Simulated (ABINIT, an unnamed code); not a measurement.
# Quasiparticle gap of PbS (Galena) in ABINIT, part 2 of 3

Wanted: ground state, empty states, screening and self-energy for PbS (Galena).

ABINIT 10.8.3; PBE and many-body steps on it, plane waves. Known limits of the many-body steps: not at the basis limit; model gap, bands may invert with spin-orbit coupling; mesh may overstate the screening; no spin-orbit coupling; coarse k mesh.

So far. Step 2 (Ground state): The gap is direct, at (0.500, 0.000, 0.000).

The database entry behind the starting cell differs from later determinations by our own check (about 0.1 % short), so it need not match the best structure at ambient conditions.

### Step 3. Bands along the symmetry lines

Level of this step: DFT, PBE, plane waves, norm-conserving pseudopotentials (ABINIT).

Levels along a band path, at the cheap level, show where the edges lie and whether the meshes to come will hold them.

run.abi reads:

```
acell 3*1.0 Angstrom
rprim 
  0.000000000000 2.965750000000 2.965750000000
  2.965750000000 -0.000000000000 2.965750000000
  2.965750000000 2.965750000000 0.000000000000
ntypat 2
znucl 82 16
natom 2
typat 1 2
xred 
  0.000000000000 0.000000000000 0.000000000000
  0.500000000000 0.500000000000 0.500000000000
pp_dirpath "pseudos"
pseudos "Pb.upf, S.upf"
ecut 32
iscf -2
irdden 1
kptopt 0
nkpt 50
kpt 
  0.00000000 0.00000000 0.00000000
  0.06250000 0.00000000 0.06250000
  0.12500000 0.00000000 0.12500000
  0.18750000 0.00000000 0.18750000
  0.25000000 0.00000000 0.25000000
  0.31250000 0.00000000 0.31250000
  0.37500000 0.00000000 0.37500000
  0.43750000 0.00000000 0.43750000
  0.50000000 0.00000000 0.50000000
  0.51562500 0.03125000 0.51562500
  0.53125000 0.06250000 0.53125000
  0.54687500 0.09375000 0.54687500
  0.56250000 0.12500000 0.56250000
  0.57812500 0.15625000 0.57812500
  0.59375000 0.18750000 0.59375000
  0.60937500 0.21875000 0.60937500
  0.62500000 0.25000000 0.62500000
  0.37500000 0.37500000 0.75000000
  0.32812500 0.32812500 0.65625000
  0.28125000 0.28125000 0.56250000
  0.23437500 0.23437500 0.46875000
  0.18750000 0.18750000 0.37500000
  0.14062500 0.14062500 0.28125000
  0.09375000 0.09375000 0.18750000
  0.04687500 0.04687500 0.09375000
  0.00000000 0.00000000 0.00000000
  0.06250000 0.06250000 0.06250000
  0.12500000 0.12500000 0.12500000
  0.18750000 0.18750000 0.18750000
  0.25000000 0.25000000 0.25000000
  0.31250000 0.31250000 0.31250000
  0.37500000 0.37500000 0.37500000
  0.43750000 0.43750000 0.43750000
  0.50000000 0.50000000 0.50000000
  0.50000000 0.46875000 0.53125000
  0.50000000 0.43750000 0.56250000
  0.50000000 0.40625000 0.59375000
  0.50000000 0.37500000 0.62500000
  0.50000000 0.34375000 0.65625000
  0.50000000 0.31250000 0.68750000
  0.50000000 0.28125000 0.71875000
  0.50000000 0.25000000 0.75000000
  0.50000000 0.21875000 0.71875000
  0.50000000 0.18750000 0.68750000
  0.50000000 0.15625000 0.65625000
  0.50000000 0.12500000 0.62500000
  0.50000000 0.09375000 0.59375000
  0.50000000 0.06250000 0.56250000
  0.50000000 0.03125000 0.53125000
  0.50000000 0.00000000 0.50000000
istwfk *1
nband 21
nbdbuf 2
tolwfr 1e-08
nstep 40
prtwf 0
prtvol 0
indata_prefix "in"
outdata_prefix "out"
tmpdata_prefix "tmp"
```

On the command line:

```
$ OMP_NUM_THREADS=1 mpirun -n 8 abinit run.abi > log
```

Numbers of over 12 decimals in the logs are rounded to 6 here.

Output:

```text
.Version 10.8.3 of ABINIT. v10.8.2 released Aug 2026.

 Symmetries : space group Fm -3 m (#225); Bravais cF (face-center cubic)
[... echo of the input left out ...]
== DATASET  1 ==================================================================
-   mpi_nproc: 8, omp_nthreads: 1 (-1 if OMP is not activated)

--- !DatasetInfo
iteration_state: {dtset: 1, }
dimensions: {natom: 2, nkpt: 50, mband: 21, nsppol: 1, nspinor: 1, nspden: 1, mpw: 3071, }
cutoff_energies: {ecut:  32.0, pawecutdg:  -1.0, }
electrons: {nelect:   2.80000000E+01, charge:   0.00000000E+00, occopt:   1.00000000E+00, tsmear:   1.00000000E-02, }

 Real(R)+Recip(G) space primitive vectors, cartesian coordinates (Bohr,Bohr^-1):
 R(1)=  0.0000000  5.6044553  5.6044553  G(1)= -0.0892147  0.0892147  0.0892147
 R(2)=  5.6044553  0.0000000  5.6044553  G(2)=  0.0892147 -0.0892147  0.0892147
 R(3)=  5.6044553  5.6044553  0.0000000  G(3)=  0.0892147  0.0892147 -0.0892147
 Unit cell volume ucvol=  3.5207097E+02 bohr^3
 Angles (23,13,12)=  6.00000000E+01  6.00000000E+01  6.00000000E+01 degrees

 getcut: wavevector=  0.0000  0.0000  0.0000  ngfft=  45  45  45
         ecut(hartree)=     32.000   => boxcut(ratio)=   2.18004

--- Pseudopotential description ------------------------------------------------
- Pb Generated using ONCVPSP code by D. R. Hamann
- 82.00000  22.00000  220131                  znucl, zion, pspdat
12 -101130 3 -1 1692                          pspcod,pspxc,lmax,lloc,mmax
     nproj     2     2     2     1
  pspatm : epsatm=   27.21822286
         --- l  ekb(1:nproj) -->
             0   15.655587    1.914583
             1    7.187683    1.168328
             2    3.424574    0.432546
             3    9.337611
 pspatm: atomic psp has been read  and splines computed

- S Generated using ONCVPSP code by D. R. Hamann
- 16.00000   6.00000  220131                  znucl, zion, pspdat
12 -101130 2 -1 1148                          pspcod,pspxc,lmax,lloc,mmax
     nproj     2     2     2     0
  pspatm : epsatm=    9.04179067
         --- l  ekb(1:nproj) -->
[...]
pspatm: atomic psp has been read  and splines computed

--------------------------------------------------------------------------------

================================================================================
 prteigrs : about to open file out_EIG
 Non-SCF case, kpt    1 (  0.00000  0.00000  0.00000), residuals and eigenvalues=
  6.04E-09  2.03E-09  5.90E-09  8.93E-09  2.60E-09  3.31E-09  8.37E-09  3.12E-09
  5.16E-09  5.40E-09  1.96E-09  2.05E-09  2.42E-09  4.23E-09  7.79E-09  3.12E-09
  6.24E-09  5.78E-09  2.81E-09  5.30E-08  4.39E-05
 -4.8733E+00 -2.7309E+00 -2.7309E+00 -2.7309E+00 -3.5750E-01 -3.5750E-01
 -3.5750E-01 -3.5691E-01 -3.5691E-01 -2.3845E-01  3.9507E-02  1.8133E-01
  1.8133E-01  1.8133E-01  4.5279E-01  4.5279E-01  4.5279E-01  5.0769E-01
[...]
Non-SCF case, kpt    3 (  0.12500  0.00000  0.12500), residuals and eigenvalues=
[...]
6.15E-09  7.06E-09  5.70E-09  2.82E-06  1.65E-04
[...]
Non-SCF case, kpt   49 (  0.50000  0.03125  0.53125), residuals and eigenvalues=
[...]
Non-SCF case, kpt   50 (  0.50000  0.00000  0.50000), residuals and eigenvalues=
[...]
-3.5596E-01 -3.5527E-01 -3.5527E-01 -1.7711E-01 -3.1151E-03  7.0275E-02
  1.3474E-01  1.3474E-01  4.0303E-01  4.6601E-01  4.7002E-01  4.7002E-01
[...]
--- !ResultsGS
iteration_state: {dtset: 1, }
comment   : Summary of ground state results
lattice_vectors:
- [  0.0000000,   5.6044553,   5.6044553, ]
- [  5.6044553,  -0.0000000,   5.6044553, ]
- [  5.6044553,   5.6044553,   0.0000000, ]
lattice_lengths: [   7.92590,    7.92590,    7.92590, ]
lattice_angles: [ 60.000,  60.000,  60.000, ] # degrees, (23, 13, 12)
lattice_volume:   3.5207097E+02
convergence: {deltae:  0.000E+00, res2:  0.000E+00, residm:  9.984E-09, diffor:  0.000E+00, }
etotal    :  -2.20828640E+02
entropy   :   0.00000000E+00
fermie    :   2.61321931E-01
cartesian_stress_tensor: null
pressure_GPa: null
xred      :
- [  0.0000E+00,   0.0000E+00,   0.0000E+00, Pb]
- [  5.0000E-01,   5.0000E-01,   5.0000E-01,  S]
cartesian_forces: null
force_length_stats: {min: null, max: null, mean: null, }

 Integrated electronic density in atomic spheres:
 ------------------------------------------------
 Atom  Sphere_radius  Integrated_density
[...]
================================================================================

 ----iterations are completed or convergence reached----

 Mean square residual over all n,k,spin=   49.333E-10; max=  99.836E-10
 reduced coordinates (array xred) for    2 atoms
       0.000000000000      0.000000000000      0.000000000000
       0.500000000000      0.500000000000      0.500000000000

 cartesian coordinates (angstrom) at end:
    1      0.000000     0.000000     0.000000
    2      2.965750     2.965750     2.965750
 length scales=  1.889726125908  1.889726125908  1.889726125908 bohr
              =  1.000000000000  1.000000000000  1.000000000000 angstroms
 prteigrs : about to open file out_EIG
 Eigenvalues (hartree) for nkpt=  50  k points:
 kpt#   1, nband= 21, wtk=  1.00000, kpt=  0.0000  0.0000  0.0000 (reduced coord)
[...]
kpt#   2, nband= 21, wtk=  1.00000, kpt=  0.0625  0.0000  0.0625 (reduced coord)
[...]
kpt#   3, nband= 21, wtk=  1.00000, kpt=  0.1250  0.0000  0.1250 (reduced coord)
[...]
kpt#  49, nband= 21, wtk=  1.00000, kpt=  0.5000  0.0313  0.5313 (reduced coord)
[...]
0.46530    0.47167    0.66981    0.69970    0.70582
 kpt#  50, nband= 21, wtk=  1.00000, kpt=  0.5000  0.0000  0.5000 (reduced coord)
  -4.87325   -2.73092   -2.73092   -2.73092   -0.36257   -0.35843   -0.35596   -0.35527
  -0.35527   -0.17711   -0.00312    0.07028    0.13474    0.13474    0.40303    0.46601
   0.47002    0.47002    0.66709    0.70583    0.70587

== END DATASET(S) ==============================================================
================================================================================

 -outvars: echo values of variables after computation  --------
            nband          21
             nkpt          50
          spgroup         225
 [... the other variables as echoed above ...]

 Calculation completed.
```

This step gave:

```
gap                        : 0.3622 eV
k of the valence top       : 0.5, 0.5, 0.5
k of the conduction bottom : 0.5, 0.5, 0.5
least direct gap           : 0.3622 eV
```

The gap is 0.362 eV, as in the run before at this level.

The electronic bands at the labelled points (eV, zero at the top of the highest filled band):

```csv
point,band 11,band 12,band 13,band 14,band 15,band 16,band 17,band 18
Γ,-6.04,-2.18,-2.18,-2.18,5.21,5.21,5.21,6.70
X,-7.20,-5.20,-3.44,-3.44,3.86,5.57,5.68,5.68
U,-7.98,-4.78,-2.94,-2.49,3.32,4.12,5.05,6.22
jump to K,-7.98,-4.78,-2.94,-2.49,3.32,4.12,5.05,6.22
Γ,-6.04,-2.18,-2.18,-2.18,5.21,5.21,5.21,6.70
L,-8.84,-1.79,-1.79,0.00,0.36,1.96,1.96,8.66
W,-7.94,-4.43,-4.43,-1.03,2.19,4.66,4.66,8.15
X,-7.20,-5.20,-3.44,-3.44,3.86,5.57,5.68,5.68
```

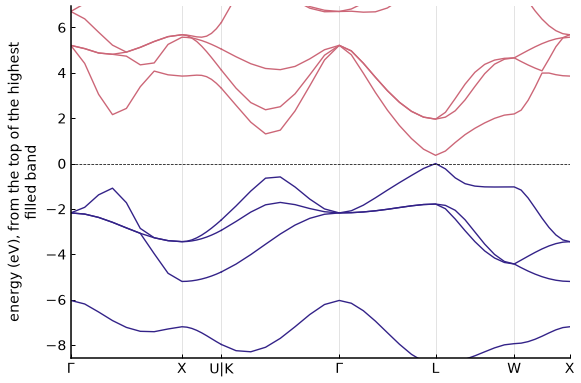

Electronic bands along the path; lines of filled and empty bands in two colours.

### Step 4. Empty states on the mesh, 4×4×4 mesh, 123 bands

The sums over transitions need many empty states on a uniform mesh; this step solves for them.

run.abi reads:

```
acell 3*1.0 Angstrom
rprim 
  0.000000000000 2.965750000000 2.965750000000
  2.965750000000 -0.000000000000 2.965750000000
  2.965750000000 2.965750000000 0.000000000000
ntypat 2
znucl 82 16
natom 2
typat 1 2
xred 
  0.000000000000 0.000000000000 0.000000000000
  0.500000000000 0.500000000000 0.500000000000
pp_dirpath "pseudos"
pseudos "Pb.upf, S.upf"
ecut 32
ngkpt 4 4 4
nshiftk 1
shiftk 0 0 0
kptopt 1
chksymbreak 0
irdden 1
istwfk *1
nband 123
prtvol 0
optdriver 6
gwr_task "HDIAGO"
paral_kgb 0
occopt 1
indata_prefix "in"
outdata_prefix "out"
tmpdata_prefix "tmp"
```

Output:

```text
[banner, memory and clock lines left out]
.Version 10.8.3 of ABINIT. v10.8.2 released Aug 2026.

 Symmetries : space group Fm -3 m (#225); Bravais cF (face-center cubic)
[... echo of the input left out ...]
== DATASET  1 ==================================================================
-   mpi_nproc: 8, omp_nthreads: 1 (-1 if OMP is not activated)

--- !DatasetInfo
iteration_state: {dtset: 1, }
dimensions: {natom: 2, nkpt: 8, mband: 123, nsppol: 1, nspinor: 1, nspden: 1, mpw: 3071, }
cutoff_energies: {ecut:  32.0, pawecutdg:  -1.0, }
electrons: {nelect:   2.80000000E+01, charge:   0.00000000E+00, occopt:   1.00000000E+00, tsmear:   1.00000000E-02, }

.Using double precision arithmetic; gwpc =  8

- Reading GS density from: in_DEN

--- Pseudopotential description ------------------------------------------------
- Pb Generated using ONCVPSP code by D. R. Hamann
- 82.00000  22.00000  220131                  znucl, zion, pspdat
12 -101130 3 -1 1692                          pspcod,pspxc,lmax,lloc,mmax
     nproj     2     2     2     1
  pspatm : epsatm=   27.21822286
         --- l  ekb(1:nproj) -->
             0   15.655587    1.914583
             1    7.187683    1.168328
             2    3.424574    0.432546
             3    9.337611
 pspatm: atomic psp has been read  and splines computed

- S Generated using ONCVPSP code by D. R. Hamann
- 16.00000   6.00000  220131                  znucl, zion, pspdat
12 -101130 2 -1 1148                          pspcod,pspxc,lmax,lloc,mmax
     nproj     2     2     2     0
  pspatm : epsatm=    9.04179067
         --- l  ekb(1:nproj) -->
             0    6.774234    0.542270
             1    3.022426    0.737017
             2   -5.033160   -1.531047
 pspatm: atomic psp has been read  and splines computed

   1.01528038E+03                                ecore*ucvol(ha*bohr**3)

 Total charge density [el/Bohr^3]
)     Maximum=    2.2509E+00  at reduced coord.    0.0667    0.9111    0.9778
)     Minimum=    2.8486E-03  at reduced coord.    0.2444    0.2444    0.2444
   Integrated=    2.8000E+01

 === KS gaps after direct diagonalization ===
 Direct band gap semiconductor
 Fundamental gap:     0.362 (eV)
   VBM:     7.111 (eV) at k: [ 5.0000E-01,  0.0000E+00,  0.0000E+00]
   CBM:     7.473 (eV) at k: [ 5.0000E-01,  0.0000E+00,  0.0000E+00]
 Direct gap:         0.362 (eV) at k: [ 5.0000E-01,  0.0000E+00,  0.0000E+00]

== END DATASET(S) ==============================================================

 -outvars: echo values of variables after computation  --------
           etotal      0.0000000000E+00
            nband         123
             nkpt           8
          spgroup         225
 [... the other variables as echoed above ...]

 Calculation completed.
```

Numbers from this step:

```
gap                                                           : 0.3621 eV
k of the valence top                                          : 0.5, 0, 0
k of the conduction bottom                                    : 0.5, 0, 0
least direct gap                                              : 0.3621 eV
k points computed                                             : 8
lowest point of the top converged band, above the valence top : 77.7748 eV
```

On this mesh the gap is 0.362 eV.

### Step 5. Screening, 4×4×4 mesh, 115 bands, screening to 149.7 eV

The RPA dielectric matrix is built and inverted for each q.

This step: RPA screening on PBE, plane waves, norm-conserving pseudopotentials.

Changes to run.abi since step 4:

```diff
@@ -20,10 +20,11 @@
 chksymbreak 0
-irdden 1
 istwfk *1
-nband 123
-prtvol 0
-optdriver 6
-gwr_task "HDIAGO"
-paral_kgb 0
 occopt 1
+irdwfk 1
+optdriver 3
+nband 115
+ecuteps 5.5
+inclvkb 2
+awtr 1
+symchi 1
 indata_prefix "in"
```

Output:

```text
.Version 10.8.3 of ABINIT. v10.8.2 released Aug 2026.

 Symmetries : space group Fm -3 m (#225); Bravais cF (face-center cubic)
[... echo of the input left out ...]
== DATASET  1 ==================================================================
-   mpi_nproc: 8, omp_nthreads: 1 (-1 if OMP is not activated)

--- !DatasetInfo
iteration_state: {dtset: 1, }
dimensions: {natom: 2, nkpt: 8, mband: 115, nsppol: 1, nspinor: 1, nspden: 1, mpw: 3071, }
cutoff_energies: {ecut:  32.0, pawecutdg:  -1.0, }
electrons: {nelect:   2.80000000E+01, charge:   0.00000000E+00, occopt:   1.00000000E+00, tsmear:   1.00000000E-02, }

 SCREENING: Calculation of the susceptibility and dielectric matrices

 Based on a program developped by R.W. Godby, V. Olevano, G. Onida, and L. Reining.
 Incorporated in ABINIT by V. Olevano, G.-M. Rignanese, and M. Torrent.
.Using double precision arithmetic ; gwpc =  8

[... cell and pseudopotentials left out ...]
--------------------------------------------------------------------------------

 ==== K-mesh for the wavefunctions ====
 Number of points in the irreducible wedge :     8
[... list of points left out ...]
 Together with 48 symmetry operations and time-reversal symmetry
 yields    64 points in the full Brillouin Zone.

 ==== Q-mesh for the screening function ====
 Number of points in the irreducible wedge :     8
[... list of points left out ...]
 Together with 48 symmetry operations and time-reversal symmetry
 yields    64 points in the full Brillouin Zone.

 setmesh: FFT mesh size selected  =    30x   30x   30
          total number of points  =        27000

 vcoul_init : cutoff-mode = AUXILIARY_FUNCTION
 q-points for optical limit:   1
     1)      0.000010    0.000020    0.000030

- screening: taking advantage of time-reversal symmetry
- Maximum band index for partially occupied states nbvw = 14
- Remaining bands to be divided among processors   nbcw = 101
- Number of bands treated by each node ~12

 Number of electrons calculated from density =   28.0000; Expected =   28.0000
 average of density, n =  0.079529
 r_s =    1.4425
 omega_plasma =   27.2032 [eV]

 calculating chi0 at frequencies [eV] :
  1    0.000000E+00    0.000000E+00
  2    0.000000E+00    2.720317E+01

--------------------------------------------------------------------------------
  q-point number  1        q = ( 0.000000, 0.000000, 0.000000) [r.l.u.]
--------------------------------------------------------------------------------
[... chi0 elements left out ...]
 For q-point:  0.000010 0.000020 0.000030
  dielectric constant =  71.2078
  dielectric constant without local fields =  77.8847

  Average fulfillment of the sum rule on Im[epsilon] for q-point    1 :     73.73  [%]
[... wings left out ...]
  q-point number  2        q = ( 0.250000, 0.000000, 0.000000) [r.l.u.]
--------------------------------------------------------------------------------
[... chi0 elements left out ...]
  Average fulfillment of the sum rule on Im[epsilon] for q-point    2 :     86.62  [%]

 [... 6 further q-points ...]
```

This step gave:

```yaml
eps_infinity_with_local_fields_on_this_mesh_along_the_program_s_q_direction: 71.21
the_same_without_local_fields: 77.88
plasma_frequency: 27.20 eV
plane_waves_in_the_screening_matrix: 229
```

Local fields lower ε∞ by 9 %. On a Γ-centred mesh this coarse the value itself is usually too large, while a short band sum pulls it down.

(Part 2 of 3 ends here.)

[Paths, hosts, dates, memory and timing lines, banners, echoed tables and standing remarks are left out of the program output.]

[Logs are printed without paths, hosts, clocks, repeated set-up lines and the standing remarks that a program may print on its own settings, such as how far it seeks lower states.]

[Runs of the session that timed out or met a known fault of the program may be left out.]

[Hosts, paths, dates, database ids (printed as entryN), source tags and the programs' standing remarks are cut or masked in the printed files.]

[G0W0 gaps are taken among the corrected bands and points alone; a level outside them can change the order at an edge.]

[Where the unnamed code stands beside ABINIT at settings called matched, ABINIT's density can come from a denser mesh and the files from another edition; pairs whose starting gaps differed by over 0.03 eV were left out, so agreement reads better than it is.]
